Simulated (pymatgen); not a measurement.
# RbCNO: X-ray and neutron lines compared

RbCNO, orthorhombic, space group Ima2 (No. 46), a = 7.532 Å, b = 6.386 Å and c = 6.412 Å (computed by DFT). The two patterns below are simulations from the same structure, for Cu Kα radiation (1.5418 Å) and neutrons of 1.1545 Å (without magnetic scattering). The axis d doesn’t depend on the wavelength, so lines of the same planes stand at the same place.

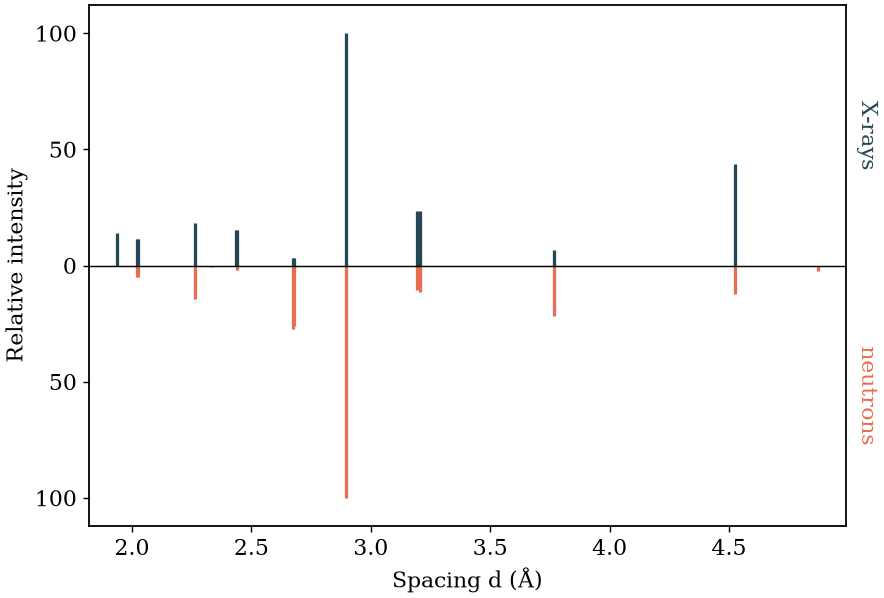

(211), at d = 2.895 Å, is the strongest line with both in the range shown. (011) goes from 44 % with X-rays to 12 % with neutrons. X-rays scatter from electrons, so Rb with 37 of them outweighs C with 6, and the atoms' scattering falls off towards small d. Neutrons scatter from nuclei, without such a fall-off, and with scattering lengths that have nothing to do with the number of electrons: 7.1 fm for Rb, 5.8 fm for O, 9.4 fm for N and 6.6 fm for C. The X-ray pattern was computed with B factors of 0.4 to 0.5 Å², the neutron pattern with the atoms at rest. Both patterns are scaled to their strongest line in the range shown; lines under about 1 % are missing. The run says nothing on whether this crystal structure is the stable one.

What the underlying runs cost (pymatgen, RbCNO), all on 1 thread of Arm Neoverse V1, shared host:

| run | wall time |
| --- | --- |
| X-ray powder pattern | 1.6 s |
| neutron powder pattern | 1.5 s |
